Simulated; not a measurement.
# Vibrational modes of TiClO

TiClO (space group Pmmn, No. 59); a = 3.208 Å, b = 3.979 Å and c = 7.951 Å. Drawn is one of the zone-centre modes. The arrows give direction and relative size of each atom's displacement. Modes computed with PBEsol by linear response (a plane-wave cutoff of 420 eV and 14 × 12 × 6 k-points), at the computed lattice constants.

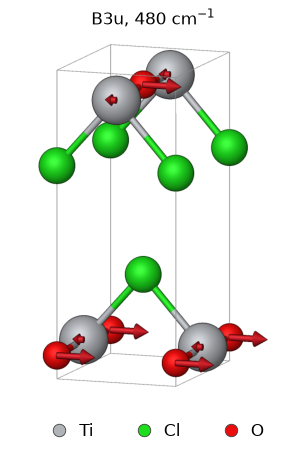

The B3u mode at 480 cm⁻¹: O has 78 % of the kinetic energy.

Its layers are held together partly by dispersion forces, which PBEsol leaves out, so spacings and soft modes between them are uncertain.

The run (DFPT phonons, PBEsol, TiClO, 6 atoms, k-mesh 14×12×6, cutoff 420 eV) took 9.3 s on 1 × NVIDIA GB200 (shared by up to 2 runs) with 16 threads of Arm Neoverse V2, shared host.
